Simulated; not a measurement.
# SrHfO3 (Pm-3m): following an unstable mode, part 2 of 2

Which phase does SrHfO3 (Pm-3m) fall into along its unstable mode, and how much energy does it gain?

DFT PBEsol, scalar-relativistic, plane waves, PAW; PAW set soft_1.

So far, highest frequency on the path or at a solved wavevector (cm⁻¹): step 2 (response at finite wavevector) 866. Also lowest frequency on the path (cm⁻¹): step 2 -176.

## Step 4: The mode frozen in, largest atomic shift 0.45 Å

The atoms are moved along the unstable eigenvector, the largest shift by 0.45 Å, with the cell fixed.

File input.yaml:

```yaml
crystal:
  lattice:
    - [-4.1062438811, 0.0, 0.0]
    - [0.0, -4.1062438811, -4.1062438811]
    - [0.0, -4.1062438811, 4.1062438811]
  atoms:
    - { symbol: Sr, position: [0.5, 0.0, 0.5] }
    - { symbol: Sr, position: [0.5, 0.5, 0.0] }
    - { symbol: Hf, position: [1.0, 0.5, 0.5] }
    - { symbol: Hf, position: [1.0, 1.0, 1.0] }
    - { symbol: O, position: [0.5, 0.0, 0.0] }
    - { symbol: O, position: [0.5, 0.5, 0.5] }
    - { symbol: O, position: [1.0, 0.8047946022, 0.6952053978] }
    - { symbol: O, position: [1.0, 0.1952053978, 0.3047946022] }
    - { symbol: O, position: [0.0, 0.6952053978, 0.1952053978] }
    - { symbol: O, position: [0.0, 0.3047946022, 0.8047946022] }
kpoints:
  mp_grid: { grid: [6, 4, 4] }
hamiltonian:
  xc: pbesol
  pseudopotentials: { kind: paw, paw: { folder: soft_1 }, xc_functional: pbe }
scf:
  occupations: { method: gaussian, width: 0.02 }
output:
  forces: true
  stress: true
  eigenvalues: true
```

Command:

```
dft run input.yaml --threads 4 --pin off --max-ram 10240MiB --backend cpu --events-out ev --progress --plain --runs-dir out
```

Numbers of over 12 decimals in the logs are rounded to 6 here.

Log:

```text
[...]
Crystal: 10 atoms, lattice volume = 138.473 Å³
Basis set: ecut = 420 eV, 2713 PW (Γ), exchange–correlation on 60×80×80 points (8 copies of the dense FFT grid, shifted against one another)
Bands: 65, of which v1, the nominal top of the filled ones, is band 54 counted from 1 (53 counted from 0)
Symmetry: 16 space group operations
[...]
k-points: 24 of 96
[...]
k-point 0: bands = [... 50 lower, 9.4724, 9.9980, 10.0396, 10.0396, 13.8227, 13.8227, 14.3374, 14.8413, ... 5 higher]
  k-point 1: bands = [... 50 lower, 9.3451, 9.8000, 9.8163, 9.8617, 14.2088, 14.2372, 14.8793, 15.5006, ... 5 higher]
  k-point 2: bands = [... 50 lower, 9.5763, 9.5763, 9.8020, 9.8020, 15.0084, 15.0084, 15.3133, 15.3133, ... 5 higher]
  k-point 23: bands = [... 50 lower, 9.2657, 9.2657, 9.9831, 9.9831, 15.9065, 15.9065, 16.6800, 16.6800, ... 5 higher]
[key lines of the parts left out:]
SCF converged after 11 iterations
Free energy (F): -41565.795653 eV
Fermi energy:    11.998418 eV
P = ⅓ Tr σ = -3.1906 GPa (-31.906 kbar)
```

Elapsed: 4.9 s, on 4 threads of Arm Neoverse V1, shared host; peak memory 0.59 GiB.

This step gave:

```
pressure                         : -3.191 GPa
gap on the k-mesh                : 3.649 eV
energy from the undistorted cell : -23.52 meV/atom
```

The energy, extrapolated to zero smearing, is -23.52 meV/atom against the undistorted cell.

The run ends at a pressure of -3.19 GPa, with forces up to 0.14 eV/Å.

## Step 5: Energy along the mode, all amplitudes (two of the runs are shown above)

An imaginary frequency means negative curvature, so the energy should fall and then rise again as anharmonic terms take over.

This step gave:

- depth at the lowest point sampled: 23.52 meV/atom
- largest atomic shift at that point: 0.45 Å

The energy from the parent by largest atomic shift:

```tsv
largest atomic shift (Å)	energy from the parent (meV/atom)
0.000	0
0.040	-0.501
0.080	-1.97
0.140	-5.75
0.220	-12.7
0.320	-21.4
0.450	-23.5
0.600	5.50
```

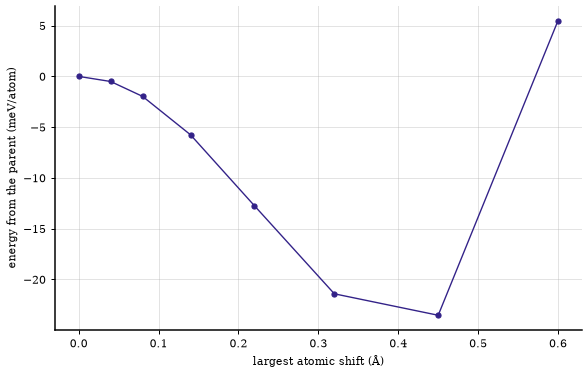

Energy from the parent against largest atomic shift.

Displacement at unit largest shift by atom:

```tsv
atom	x (Å)	y (Å)	z (Å)	size
Sr1	0.00	0.00	0.00	0.00
Sr2	0.00	0.00	0.00	0.00
Hf3	0.00	0.00	0.00	0.00
Hf4	0.00	0.00	0.00	0.00
O5	0.00	0.00	0.00	0.00
O6	0.00	0.00	0.00	0.00
O7	0.00	0.00	-1.00	1.00
O8	0.00	0.00	1.00	1.00
O9	0.00	1.00	0.00	1.00
O10	0.00	-1.00	0.00	1.00
```

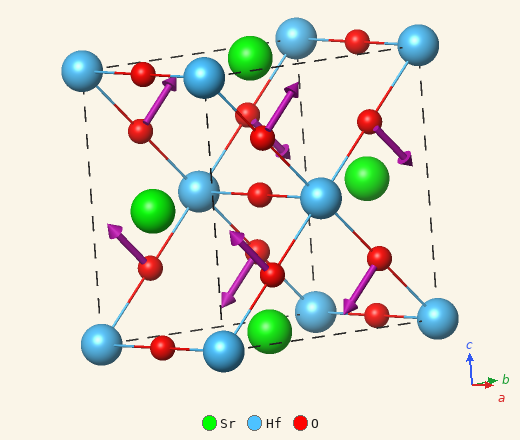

Displacement at unit largest shift as arrows, the longest 1 Å. Some periodic images of atoms are drawn too.

The lowest of the steps tried is at 0.45 Å, 23.5 meV/atom below the parent; the bottom of the well need not coincide with a step.

## Step 6: Relaxing from the distorted cell

Starting from the lowest point found, all atoms and the cell are let go, so that strain and other modes of the same symmetry can join in.

input.yaml: that of step 4 with these lines changed.

```diff
@@ -22,3 +22,3 @@
 scf:
-  occupations: { method: gaussian, width: 0.02 }
+  occupations: { method: fixed }
 output:
@@ -27 +27,6 @@
   eigenvalues: true
+relax:
+  adjacent_minimum: "off"
+  f_tol: 0.002
+  max_steps: 120
+  cell: { stress_tol: 0.03 }
```

Log:

```text
[...]
Crystal: 10 atoms, lattice volume = 138.473 Å³
Basis set: ecut = 420 eV, 2713 PW (Γ), exchange–correlation on 60×80×80 points (8 copies of the dense FFT grid, shifted against one another)
Bands: 65, of which v1, the nominal top of the filled ones, is band 54 counted from 1 (53 counted from 0)
Symmetry: 16 space group operations
[...]
k-points: 24 of 96
[...]
SCF iter   1: F=—  HF=-41568.212509 eV  |F-HF|=—  |Δ(HF+E_count)|=         —  Δρ=9.20e-2  dr2=9.38e0  ethr=3.10e-3  ⟨swp⟩=5.1  Hψ=5390  notcnv=0  defer=170
[...]
SCF iter  11: F=-41565.795653 eV  HF=-41565.795653 eV  |F-HF|=3.86e-9  |Δ(HF+E_count)|=   2.67e-8  Δρ=2.89e-6  dr2=1.10e-8  ethr=9.26e-11  ⟨swp⟩=18.1  Hψ=9826  notcnv=0
SCF 1 converged in 11 iterations: F = -41565.795653 eV  dr2 = 1.10e-8
[...]
relax step   1: F+E_penalty+E_count = -41565.79565257 eV  Δ(F+E_penalty+E_count) = +0.000e0 eV  max|allowed force component| = 1.426e-1 eV/Å  Δτ_max = 0.0000 Å  P = -3.191 GPa  Ω = 138.473 Å³  (11 SCF iters, dr2 threshold 1.00e-7 eV, accepted)
Crystal: 10 atoms, lattice volume = 134.322 Å³
Basis set: ecut = 420 eV, 2633 PW (Γ), exchange–correlation on 60×80×80 points (8 copies of the dense FFT grid, shifted against one another)
[...]
iter 1 solved again at ethr=1.65e-5 eV; its pass at ethr=3.10e-3 eV (dr2=1.79e-2 eV) is discarded
[...]
SCF iter   7: F=-41565.867002 eV  HF=-41565.867002 eV  |F-HF|=9.16e-8  |Δ(HF+E_count)|=   2.98e-8  Δρ=1.65e-5  dr2=3.24e-7  ethr=5.67e-10  ⟨swp⟩=5.9  Hψ=6727  notcnv=0
SCF 2 converged in 7 iterations: F = -41565.867002 eV  dr2 = 3.24e-7
relax step   2: F+E_penalty+E_count = -41565.86700155 eV  Δ(F+E_penalty+E_count) = -7.135e-2 eV  max|allowed force component| = 1.396e-2 eV/Å  Δτ_max = 0.0083 Å  P = +1.631 GPa  Ω = 134.322 Å³  energy of the carried Pulay correction = +9.931e-3 eV  (7 SCF iters, dr2 threshold 1.00e-6 eV, accepted)
Crystal: 10 atoms, lattice volume = 135.502 Å³
Basis set: ecut = 420 eV, 2649 PW (Γ), exchange–correlation on 60×80×80 points (8 copies of the dense FFT grid, shifted against one another)
[...]
SCF iter   6: F=-41565.871873 eV  HF=-41565.871873 eV  |F-HF|=3.12e-8  |Δ(HF+E_count)|=   1.17e-6  Δρ=7.43e-6  dr2=5.58e-8  ethr=9.26e-10  ⟨swp⟩=6.3  Hψ=7272  notcnv=0
SCF 3 converged in 6 iterations: F = -41565.871873 eV  dr2 = 5.58e-8
[...]
relax step   3: F+E_penalty+E_count = -41565.87187259 eV  Δ(F+E_penalty+E_count) = -4.871e-3 eV  max|allowed force component| = 1.163e-2 eV/Å  Δτ_max = 0.0044 Å  P = +0.069 GPa  Ω = 135.502 Å³  energy of the carried Pulay correction = +7.078e-3 eV  (6 SCF iters, dr2 threshold 1.00e-6 eV, accepted)
[...]
relax step   4: F+E_penalty+E_count = -41565.87186562 eV  Δ(F+E_penalty+E_count) = +6.976e-6 eV  max|allowed force component| = 3.075e-3 eV/Å  Δτ_max = 0.0017 Å  P = -0.003 GPa  Ω = 135.565 Å³  energy of the carried Pulay correction = +6.925e-3 eV  (4 SCF iters, dr2 threshold 2.05e-7 eV, accepted)
[...]
relax step   5: F+E_penalty+E_count = -41565.87185012 eV  Δ(F+E_penalty+E_count) = +1.550e-5 eV  max|allowed force component| = 6.360e-4 eV/Å  Δτ_max = 0.0008 Å  P = -0.003 GPa  Ω = 135.574 Å³  energy of the carried Pulay correction = +6.904e-3 eV  (6 SCF iters, dr2 threshold 5.91e-10 eV, accepted)
[...]
relax step   6: F+E_penalty+E_count = -41565.86640296 eV  Δ(F+E_penalty+E_count) = +5.447e-3 eV  max|allowed force component| = 9.125e-4 eV/Å  Δτ_max = 0.0000 Å  P = -0.084 GPa  Ω = 135.574 Å³  stress off target by 1.24e-1 GPa  SCF on the basis re-selected at this cell (its energy is not comparable with the rows above)  (7 SCF iters)
[...]
relax step   7: F+E_penalty+E_count = -41565.86662102 eV  Δ(F+E_penalty+E_count) = -2.181e-4 eV  max|allowed force component| = 1.293e-4 eV/Å  Δτ_max = 0.0008 Å  P = -0.002 GPa  Ω = 135.498 Å³  energy of the carried Pulay correction = +1.808e-4 eV  (4 SCF iters, dr2 threshold 3.83e-8 eV, accepted)
[...]
SCF iter   6: F=-41565.866447 eV  HF=-41565.866447 eV  |F-HF|=1.46e-11  |Δ(HF+E_count)|=  1.46e-11  Δρ=2.02e-7  dr2=2.39e-11  ethr=1.00e-12  ⟨swp⟩=17.5  Hψ=10275  notcnv=0
SCF 8 converged in 6 iterations: F = -41565.866447 eV  dr2 = 2.39e-11
relax step   8: F+E_penalty+E_count = -41565.86644722 eV  Δ(F+E_penalty+E_count) = +1.738e-4 eV  max|allowed force component| = 1.248e-4 eV/Å  Δτ_max = 0.0000 Å  P = -0.003 GPa  Ω = 135.498 Å³  stress off target by 4.86e-3 GPa  SCF on the basis re-selected at this cell (its energy is not comparable with the rows above)  (6 SCF iters)
[...]
SCF converged after 6 iterations
Free energy (F): -41565.866447 eV
[...]
Internal energy: -41565.866447 eV  (E = F + TS)
E sigma→0 (E₀):  -41565.866447 eV
Fermi energy:    10.457246 eV
[...]
--- Forces (eV/Å), atoms counted from 1 ---
  atom   1  Sr     0.00000000     0.00000000     0.00000000
  atom   2  Sr    -0.00000000     0.00000000     0.00000000
  atom   3  Hf    -0.00000000    -0.00000000    -0.00000000
  atom   4  Hf     0.00000000     0.00000000    -0.00000000
  atom   5  O      0.00000000     0.00000000    -0.00000000
  atom   6  O     -0.00000000     0.00000000     0.00000000
  atom   7  O     -0.00000000    -0.00000000    -0.00012477
  atom   8  O      0.00000000     0.00000000     0.00012477
  atom   9  O     -0.00000000     0.00012477     0.00000000
  atom  10  O      0.00000000    -0.00012477    -0.00000000
  max |Σ_I F_I| component: 8.94e-19 eV/Å
--- Stress (GPa, compression-positive) ---
        0.000842       0.000000      -0.000000
        0.000000      -0.004856      -0.000000
       -0.000000      -0.000000      -0.004856
  P = ⅓ Tr σ = -0.0030 GPa (-0.030 kbar)
--- Band table (eV; the first three rows and the last of 24) ---
  k-point 0: bands = [... 50 lower, 9.7928, 10.2893, 10.3958, 10.3958, 14.1245, 14.1245, 14.7840, 15.2979, ... 7 higher]
  k-point 1: bands = [... 50 lower, 9.6265, 10.1364, 10.1436, 10.1470, 14.5401, 14.5698, 15.3566, 15.9580, ... 7 higher]
  k-point 2: bands = [... 50 lower, 9.8540, 9.8540, 10.1277, 10.1277, 15.3920, 15.3920, 15.7433, 15.7433, ... 7 higher]
  k-point 23: bands = [... 50 lower, 9.6659, 9.6659, 10.2586, 10.2586, 16.4061, 16.4061, 16.9662, 16.9662, ... 7 higher]
--- Relaxed structure (6 steps of the walk, 6 accepted, 2 SCFs on fresh bases) ---
  F+E_penalty+E_count = -41565.86644722 eV   max|allowed force component| = 1.248e-4 eV/Å   (the final SCF, on the basis selected at the relaxed cell)
  cell:  # Å, volume = 135.4980 Å³
    - [-4.141610, 0, 0]
    - [0, -4.044518, -4.044518]
    - [0, -4.044518, 4.044518]
  atoms:
    - { symbol: Sr, position: [0.5, 0.0, 0.500000] }
    - { symbol: Sr, position: [0.5, 0.500000, 0.0] }
    - { symbol: Hf, position: [1.0, 0.500000, 0.500000] }
    - { symbol: Hf, position: [1.0, 1.000000, 1.000000] }
    - { symbol: O, position: [0.5, 0, 0] }
    - { symbol: O, position: [0.5, 0.500000, 0.500000] }
    - { symbol: O, position: [1.0, 0.805060, 0.694940] }
    - { symbol: O, position: [1.0, 0.194940, 0.305060] }
    - { symbol: O, position: [0, 0.694940, 0.194940] }
    - { symbol: O, position: [0, 0.305060, 0.805060] }
```

Wall time 34 s (4 threads); peak memory 0.61 GiB; 2.2 min of CPU time.

The steps of the relaxation:

```tsv
step	energy less that of the first step (eV)	largest force component (eV/Å)	pressure (GPa)	volume (Å³)
1	0.0000	0.1426	-3.19	138.47
2	-0.0713	0.0140	1.63	134.32
3	-0.0762	0.0116	0.07	135.50
4	-0.0762	0.0031	0.00	135.57
5	-0.0762	0.0006	0.00	135.57
6*	-0.0707	0.0009	-0.08	135.57
7	-0.0710	0.0001	0.00	135.50
8*	-0.0708	0.0001	0.00	135.50
```

Relaxation steps marked * repeat the geometry before them on a plane-wave basis chosen anew for their cell, so energy and pressure can jump there.

Forces are held to the 16 operations that the run works with; a distortion that breaks them can't arise in this run.

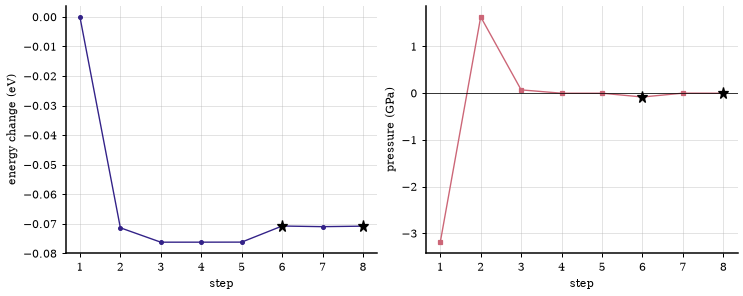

Energy and pressure along the relaxation. Stars mark steps on a basis chosen anew.

```tsv
cell as run	before	after	change
a (Å)	4.106	4.142	+0.9 %
b (Å)	5.807	5.720	-1.5 %
c (Å)	5.807	5.720	-1.5 %
volume (Å³/atom)	13.85	13.55	-2.1 %
```

The relaxed structure:

```cif
data_structure
_symmetry_space_group_name_H-M 'P 1'
_symmetry_Int_Tables_number 1
_cell_length_a 4.1416
_cell_length_b 5.7198
_cell_length_c 5.7198
_cell_angle_alpha 90.000
_cell_angle_beta 90.000
_cell_angle_gamma 90.000
_cell_volume 135.50
loop_
_atom_site_label
_atom_site_type_symbol
_atom_site_fract_x
_atom_site_fract_y
_atom_site_fract_z
_atom_site_occupancy
Sr1 Sr 0.50000 0.00000 0.50000 1
Sr2 Sr 0.50000 0.50000 0.00000 1
Hf3 Hf 0.00000 0.50000 0.50000 1
Hf4 Hf 0.00000 0.00000 0.00000 1
O5 O 0.50000 0.00000 0.00000 1
O6 O 0.50000 0.50000 0.50000 1
O7 O 0.00000 0.80506 0.69494 1
O8 O 0.00000 0.19494 0.30506 1
O9 O 0.00000 0.69494 0.19494 1
O10 O 0.00000 0.30506 0.80506 1
```

Numbers from this step:

```
pressure          : -0.002957 GPa
gap on the k-mesh : 3.667 eV
volume per atom   : 13.55 Å³
```

The distorted start has space group P4/mbm; the relaxation ends in P4/mbm.

## Step 7: The new phase in its own primitive cell

The relaxed structure is symmetrised, reduced to its primitive cell and relaxed tightly, as its phonons need.

File input.yaml:

```yaml
crystal:
  lattice:
    - [5.7198123045, 0.0, 0.0]
    - [0.0, 5.7198123045, 0.0]
    - [0.0, 0.0, 4.1416104722]
  atoms:
    - { symbol: Sr, position: [0.0, 0.5, 0.5] }
    - { symbol: Sr, position: [0.5, 0.0, 0.5] }
    - { symbol: Hf, position: [0.5, 0.5, 0.0] }
    - { symbol: Hf, position: [0.0, 0.0, 0.0] }
    - { symbol: O, position: [0.0, 0.0, 0.5] }
    - { symbol: O, position: [0.5, 0.5, 0.5] }
    - { symbol: O, position: [0.8050600822, 0.6949399178, 0.0] }
    - { symbol: O, position: [0.1949399178, 0.3050600822, 0.0] }
    - { symbol: O, position: [0.6949399178, 0.1949399178, 0.0] }
    - { symbol: O, position: [0.3050600822, 0.8050600822, 0.0] }
kpoints:
  mp_grid: { grid: [4, 4, 6] }
hamiltonian:
  xc: pbesol
  pseudopotentials: { kind: paw, paw: { folder: soft_1 }, xc_functional: pbe }
scf:
  occupations: { method: fixed }
output:
  forces: true
  stress: true
  eigenvalues: true
relax:
  adjacent_minimum: "off"
  f_tol: 0.001
  max_steps: 60
  cell: { stress_tol: 0.01 }
```

Log:

```text
[...]
Crystal: 10 atoms, lattice volume = 135.498 Å³
Basis set: ecut = 420 eV, 2649 PW (Γ), exchange–correlation on 80×80×60 points (8 copies of the dense FFT grid, shifted against one another)
Bands: 65, of which v1, the nominal top of the filled ones, is band 54 counted from 1 (53 counted from 0)
Symmetry: 16 space group operations
[...]
k-points: 24 of 96
[...]
- { symbol: Sr, position: [0.5, 0.0, 0.500000] }
    - { symbol: Hf, position: [0.5, 0.5, 0.0] }
    - { symbol: Hf, position: [0.0, 0.0, 0.0] }
    - { symbol: O, position: [0.0, 0.0, 0.500000] }
    - { symbol: O, position: [0.5, 0.5, 0.500000] }
    - { symbol: O, position: [0.8050600822, 0.6949399178, 0.0] }
    - { symbol: O, position: [0.194940, 0.3050600822, 0.0] }
    - { symbol: O, position: [0.6949399178, 0.194940, 0.0] }
    - { symbol: O, position: [0.3050600822, 0.8050600822, 0.0] }
[key lines of the parts left out:]
SCF converged after 8 iterations
Free energy (F): -41565.866447 eV
Fermi energy:    10.457246 eV
P = ⅓ Tr σ = -0.0030 GPa (-0.030 kbar)
```

The job ended after 10 s (4 threads; peak memory 0.6 GiB; 38 s of CPU time).

Little changed from the start: no atom moved by 0.005 Å and no cell edge by 0.1 %.

This step gave:

- pressure: -0.002962 GPa
- direct gap on mesh: 3.729 eV

The largest force component left is 0.088 meV/Å and the pressure is -0.003 GPa, within the tolerances set. The cell now holds 13.55 Å³/atom.

## Step 8: The phases reached

The phases reached along the modes that were followed are set side by side.

Energies are those of the first relaxation, on the mesh of the frozen mode; space group, volume and gap are those of the last relaxation. Phases, by row:

```tsv
mode frozen in	space group	energy from parent (meV/atom)	volume (Å³/atom)	gap on mesh (eV)	lowest zone-centre optical mode (cm⁻¹)	largest shift (Å)
parent	Pm-3m	0	13.85	3.724	–	–
q = (-0.5, -0.5, -0.5), 176i cm⁻¹	I4/mcm	-38.23	13.51	4.093	–	0.464
q = (-0.5, -0.5, -0.5), 176i cm⁻¹	R-3c	-40.26	13.54	4.068	–	0.384
q = (-0.5, -0.5, -0.5), 176i cm⁻¹	Imma	-42.48	13.52	4.002	–	0.468
q = (0, -0.5, -0.5), 164i cm⁻¹	P4/mbm	-30.6	13.55	3.667	–	0.445
```

## Step 9: What came out

```json
{"unstable mode of the parent": "q = (0, -0.5, -0.5), 164i cm⁻¹", "depth at the lowest point sampled": "23.5 meV/atom", "largest atomic shift at that point": "0.45 Å", "space group reached (within 0.01 Å)": "P4/mbm", "energy gained over the parent (first relaxation, on the mesh of the frozen mode)": "30.6 meV/atom", "volume per atom, phase reached": "13.5 Å³", "gap on the k-mesh, phase reached": "3.67 eV"}
```

**Reading.** Along this mode the structure falls into P4/mbm, 30.6 meV/atom below the parent. At the parent's cell the well is 23.52 meV/atom deep on the steps tried, with its lowest point at a shift of 0.45 Å. Relaxing atoms and cell changes the gain by +7.08 meV/atom against the lowest step (energies at zero smearing). The modes of the phase reached were not computed on this path. Of the 4 patterns followed to their end from this parent, this one ends 11.9 meV/atom above the lowest, Imma. Each path keeps the symmetry of its pattern, so a lower phase may lie along a pattern not tried. Spin-orbit coupling is left out, which can matter for the heavy elements here. The PAW files were made for PBE and serve the other functionals too.

[Logs are printed without paths, hosts, clocks, repeated set-up lines and the standing remarks that a program may print on its own settings, such as how far it seeks lower states.]

[Hosts, paths, dates, database ids (printed as entryN), source tags and the programs' standing remarks are cut or masked in the printed files.]
